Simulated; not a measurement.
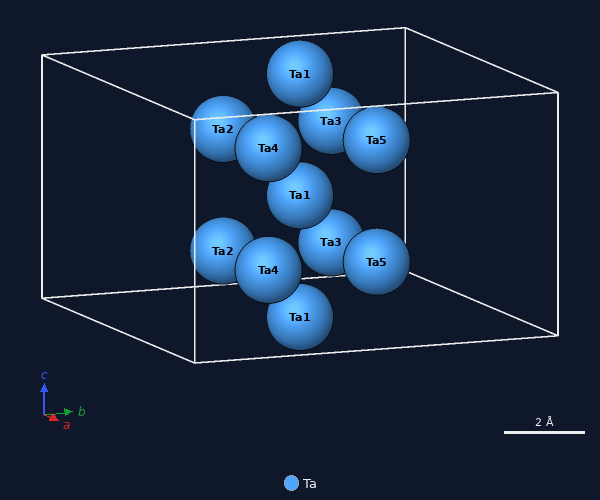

**Figure 1.** The structure (spheres-only view of the 2 repeat of the cell, with the vacuum cut short, seen slightly off an axis; atoms are numbered from 1 in the order of the input). An atom can appear more than once, as a periodic image.

# Single-point calculation of Ta

System: Ta (5 atoms in the cell).
Method: DFT, PBE, dispersion d3bj, plane waves, PAW, no spin polarisation.

The structure derives from an entry of the Crystallography Open Database. Figures and captions count atoms from 1; the log counts them from 0 in places.

Input:
```yaml
crystal:
  lattice:
    - [12.3, 0.0, 0.0]
    - [0.0, 12.6, 0.0]
    - [0.0, 0.0, 3.1256455715]
  atoms:
    - { symbol: Ta, position: [0.5, 0.5, 0.0] }
    - { symbol: Ta, position: [0.3798276822, 0.3822717497, 0.5] }
    - { symbol: Ta, position: [0.3798276822, 0.6177282503, 0.5] }
    - { symbol: Ta, position: [0.6201723178, 0.3822717497, 0.5] }
    - { symbol: Ta, position: [0.6201723178, 0.6177282503, 0.5] }
basis:
  ecutwfc: 420
kpoints:
  mp_grid: { grid: [1, 1, 16] }
hamiltonian:
  xc: pbe
  dispersion: d3bj
scf:
  occupations: { method: tetrahedron }
  lower_state_search: light
output:
  forces: true
  eigenvalues: true
  stress: true
```

Command:
```bash
dft run input.yaml --threads 4 --pin off --max-ram 11264MiB --backend cpu --events-out ev --progress --plain --runs-dir out
```

Log:
```
Warning: output.forces, output.stress, relax.cell or npt_langevin: where a Kohn–Sham band that disperses or a degenerate level is filled in part under the method tetrahedron, the forces or the stress that this run publishes need not agree with its energy (scf.occupations.method in the input reference, under Limitations); prefer a smearing scheme for the forces or the stress
Engine: dft, aarch64-unknown-linux-gnu
Pseudopotentials: kind: paw
Pseudopotential: Ta, paw, valence charge 13, recommended cutoff 420 eV (normal), Ta.paw
Functional definition: PBE
  parameter kappa = 0.804
  parameter beta = 0.06672455060314922
  exchange = pbe_x(kappa = kappa, mu = beta*pi^2/3)
  correlation = pbe_c(beta = beta)
Crystal: 5 atoms, lattice volume = 484.413 Å³
Basis set: ecut = 420 eV, 9473 PW (Γ), exchange–correlation on 180×180×48 points (8 copies of the dense FFT grid, shifted against one another)
Bands: 39, of which v1, the nominal top of the filled ones, is band 33 counted from 1 (32 counted from 0)
Symmetry: 8 space group operations
Space group: Pmmm (ITA 47), of the structure as read, at distance tolerance 7.9e-5 Å
k-points: 9 of 16
Non-local potential: Ta, projectors of the file, l = 0: 3, l = 1: 2, l = 2: 2, l = 3: 1
PAW form: soft (Blöchl's): semilocal exchange-correlation on the pseudo side does not see the compensation charge
PAW one-centre angular grid: Ta, 590 points (default); XC on 64 Gauss nodes
Initial density: superposition of atomic densities (neutral atoms: chi_scale 0, normalization atom), corrected by the library's trained network
Initial wavefunctions: pseudopotential atomic-orbital guess
Functional: x = pbe(κ = 0.804, μ = 0.2195149727645171), c = pbe(β = 0.06672455060314922)
SCF iter   1: F=—  HF=-49649.923798 eV  |F-HF|=—  |Δ(HF+E_count)|=         —  Δρ=8.11e-3  dr2=6.21e-1  ethr=1.77e-3  ⟨swp⟩=11.4  Hψ=1775  notcnv=0
preconditioner: auto → none  [metal: no gap  n_scr=44 (ndim 8)  ℏωp=8.4 eV  f_vac=0.640  sad-step TF]
SCF iter   2: F=—  HF=-49649.823042 eV  |F-HF|=—  |Δ(HF+E_count)|=   1.01e-1  Δρ=3.61e-3  dr2=2.14e-1  ethr=9.56e-4  ⟨swp⟩=2.2  Hψ=467  notcnv=0  defer=10
SCF iter   3: F=—  HF=-49649.887599 eV  |F-HF|=—  |Δ(HF+E_count)|=   6.46e-2  Δρ=4.76e-3  dr2=7.89e-1  ethr=3.29e-4  ⟨swp⟩=5.3  Hψ=871  notcnv=0  defer=11  recentre
SCF iter   4: F=—  HF=-49649.798487 eV  |F-HF|=—  |Δ(HF+E_count)|=   8.91e-2  Δρ=1.72e-3  dr2=8.44e-2  ethr=3.29e-4  ⟨swp⟩=4.0  Hψ=734  notcnv=0  defer=12
SCF iter   5: F=—  HF=-49649.788440 eV  |F-HF|=—  |Δ(HF+E_count)|=   1.00e-2  Δρ=4.98e-4  dr2=4.77e-3  ethr=1.30e-4  ⟨swp⟩=3.2  Hψ=514  notcnv=0  defer=12
SCF iter   6: F=—  HF=-49649.787963 eV  |F-HF|=—  |Δ(HF+E_count)|=   4.77e-4  Δρ=2.01e-4  dr2=4.87e-4  ethr=7.34e-6  ⟨swp⟩=3.4  Hψ=559  notcnv=0  defer=12
SCF iter   7: F=—  HF=-49649.787993 eV  |F-HF|=—  |Δ(HF+E_count)|=   3.05e-5  Δρ=7.03e-5  dr2=2.39e-5  ethr=7.49e-7  ⟨swp⟩=3.8  Hψ=568  notcnv=0  defer=13
SCF iter   8: F=—  HF=-49649.788180 eV  |F-HF|=—  |Δ(HF+E_count)|=   1.87e-4  Δρ=1.91e-5  dr2=2.38e-6  ethr=3.67e-8  ⟨swp⟩=4.1  Hψ=709  notcnv=0  defer=12
SCF iter   9: F=—  HF=-49649.788182 eV  |F-HF|=—  |Δ(HF+E_count)|=   1.33e-6  Δρ=6.03e-6  dr2=2.63e-7  ethr=3.67e-9  ⟨swp⟩=4.7  Hψ=778  notcnv=0  defer=12
SCF iter  10: F=-49649.788182 eV  HF=-49649.788182 eV  |F-HF|=2.36e-8  |Δ(HF+E_count)|=   2.35e-7  Δρ=2.16e-6  dr2=4.35e-8  ethr=1.54e-10  ⟨swp⟩=10.8  Hψ=1487  notcnv=0
SCF 1 converged in 10 iterations: F = -49649.788182 eV  dr2 = 4.35e-8
  greatest PAW one-centre occupation: 1.000 electrons in one spin orbital (limit 2), on the Ta atom at site 0 (counted from 0), in its partial waves of l = 0
```

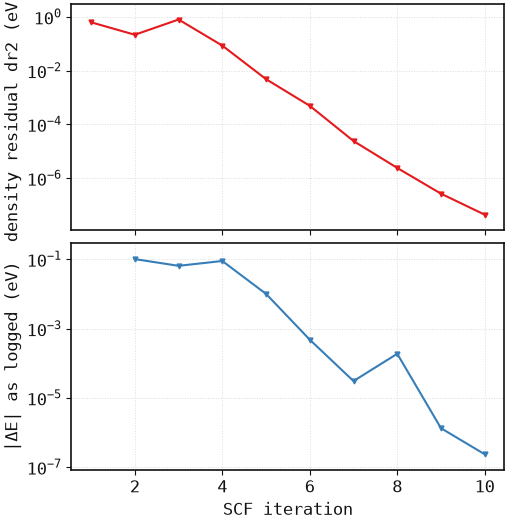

**Figure 2.** Convergence of the self-consistent field: density residual dr2 and size of the energy change against the SCF iteration. The residual comes down, with one marked jump up, by a factor of about 4, at step 3.

```
SCF converged after 10 iterations
Stability not checked: this state was not tested for a lower state beside it, because cold or Methfessel-Paxton smearing, or corrected tetrahedra, fill the levels in a way that the test cannot read (fill_not_monotonic; see scf.lower_state_search)
Free energy (F): -49649.788182 eV
Harris-Foulkes:  -49649.788182 eV  (|F-HF|=2.36e-8)
Internal energy: -49649.788163 eV  (E = F + TS)
E sigma→0 (E₀):  -49649.788182 eV
Entropy (-TS):   -0.000019 eV (-0.004 meV/atom)
Fermi energy:    0.890423 eV
--- Per-component energies (eV) ---
  E_band       = -1698.615533
  E_kinetic    = 1821.492161
  E_local      = -23212.556848  (includes V_loc(G=0)·N_el)
  E_nonlocal   = 81.220302
  E_hartree    = 10590.417493
  E_xc         = -1081.712042
  E_vxc        = -1005.949593  (∫ρ·V_xc dr)
  E_paw        = -41983.281099  (= ΣΔE_a)
  E_vpaw       = -563.637928  (= ΣTr[D̂ρ^β])
  E_aug_tail   = 0.000740  (compensation charges beyond the density's cutoff)
  E_ewald      = 4135.615847
  E_disp       = -0.984717  (pairwise vdW)
  E_smearing   = -0.000019  (= −TS)
  E_closure    = -0.000000  (closes the sum)
  Σ components = -49649.788182   (vs F -49649.788182, Δ=0.00e0)
--- Forces (eV/Å), atoms counted from 1 ---
  atom   1  Ta     0.00000000    -0.00000000     0.00000000
  atom   2  Ta     0.01290178     0.02179241     0.00000000
  atom   3  Ta     0.01290178    -0.02179241    -0.00000000
  atom   4  Ta    -0.01290178     0.02179241     0.00000000
  atom   5  Ta    -0.01290178    -0.02179241    -0.00000000
  max |Σ_I F_I| component: 0.00e0 eV/Å
--- Stress (GPa, compression-positive) ---
       -0.071401       0.000000       0.000000
        0.000000      -0.080826      -0.000000
        0.000000      -0.000000      -0.390767
  P = ⅓ Tr σ = -0.1810 GPa (-1.810 kbar)
--- Band table (eV; the first three rows and the last of 9) ---
  k-point 0: bands = ["-67.1248", "-67.0943", "-67.0935", "-67.0773", "-65.7006", "-34.1168", "-34.1097", "-33.8874", "-33.8648", "-33.6376", "-33.6329", "-33.5650", "-33.5530", "-33.5010", "-33.2909", "-33.2898", "-33.2560", "-32.1404", "-32.1399", "-32.1199", "-5.3928", "-3.5288", "-2.7506", "-2.7406", "-2.7401", "-2.0844", "-0.5677", "-0.2662", "-0.2556", "-0.0827", "-0.0660", "0.8560", "0.8741", "1.1733", "1.2798", "1.3506", "1.3629", "1.6047", "2.4285"]
  k-point 1: bands = ["-67.1237", "-67.0937", "-67.0929", "-67.0767", "-65.7005", "-34.1094", "-34.1023", "-33.9116", "-33.8635", "-33.6365", "-33.6317", "-33.5635", "-33.5519", "-33.4981", "-33.3119", "-33.3108", "-33.2694", "-32.1381", "-32.1376", "-32.1244", "-5.2949", "-3.4197", "-2.6799", "-2.6695", "-2.6250", "-2.0684", "-0.5409", "-0.4259", "-0.4121", "-0.0021", "0.0109", "0.9933", "1.0125", "1.0499", "1.2714", "1.3963", "1.4077", "1.4191", "2.5108"]
  k-point 2: bands = ["-67.1205", "-67.0920", "-67.0912", "-67.0750", "-65.7002", "-34.0882", "-34.0811", "-33.9749", "-33.8594", "-33.6335", "-33.6288", "-33.5591", "-33.5488", "-33.4968", "-33.3697", "-33.3684", "-33.3074", "-32.1360", "-32.1333", "-32.1329", "-5.0105", "-3.1018", "-2.5015", "-2.4915", "-2.2886", "-2.0264", "-0.6585", "-0.6434", "-0.4817", "0.1469", "0.1581", "0.7600", "0.9814", "1.1757", "1.2180", "1.2377", "1.6181", "1.6294", "2.2931"]
  k-point 8: bands = ["-67.0947", "-67.0784", "-67.0777", "-67.0614", "-65.6979", "-34.3410", "-33.9016", "-33.8985", "-33.8263", "-33.8201", "-33.8130", "-33.6582", "-33.5991", "-33.5589", "-33.5555", "-33.5251", "-33.5229", "-32.1711", "-32.1653", "-32.1651", "-2.4951", "-2.4734", "-2.4652", "-2.1149", "-1.4053", "-0.9654", "-0.4403", "-0.4228", "0.0540", "0.2602", "0.7940", "0.8008", "1.1504", "1.1803", "1.4022", "1.9256", "2.5880", "2.8428", "2.9359"]
```

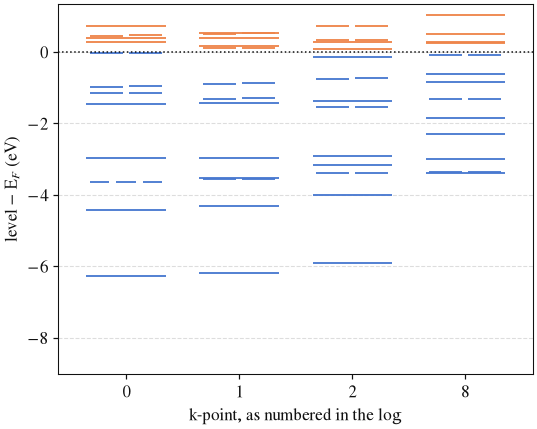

**Figure 3.** Kohn–Sham levels near the Fermi level (dotted) at the few k-points that the log prints; levels within 0.02 eV of each other stand side by side. The system is metallic on the full mesh.

Results in brief:

```csv
quantity,value
outcome,converged
electrons treated,65
free energy,−49649.7882 eV
Fermi energy,0.890 eV
gap on the k-point mesh,none (metallic)
largest force (length of the vector),0.025 eV/Å
hardware,"4 threads of Arm Neoverse V1, 24 GiB of memory available, shared host"
wall time,4.6 s (CPU time 16 s)
peak memory,0.88 GiB
```

Remarks:

Settings chosen away from the usual ones: scf.lower_state_search set to light; hamiltonian.dispersion set to d3bj; scf.occupations.width removed; scf.occupations.method set to tetrahedron (from gaussian). The program warns: forces and stress from tetrahedron occupations may miss the slope of the energy. Spin–orbit coupling is left out, which matters for Ta.
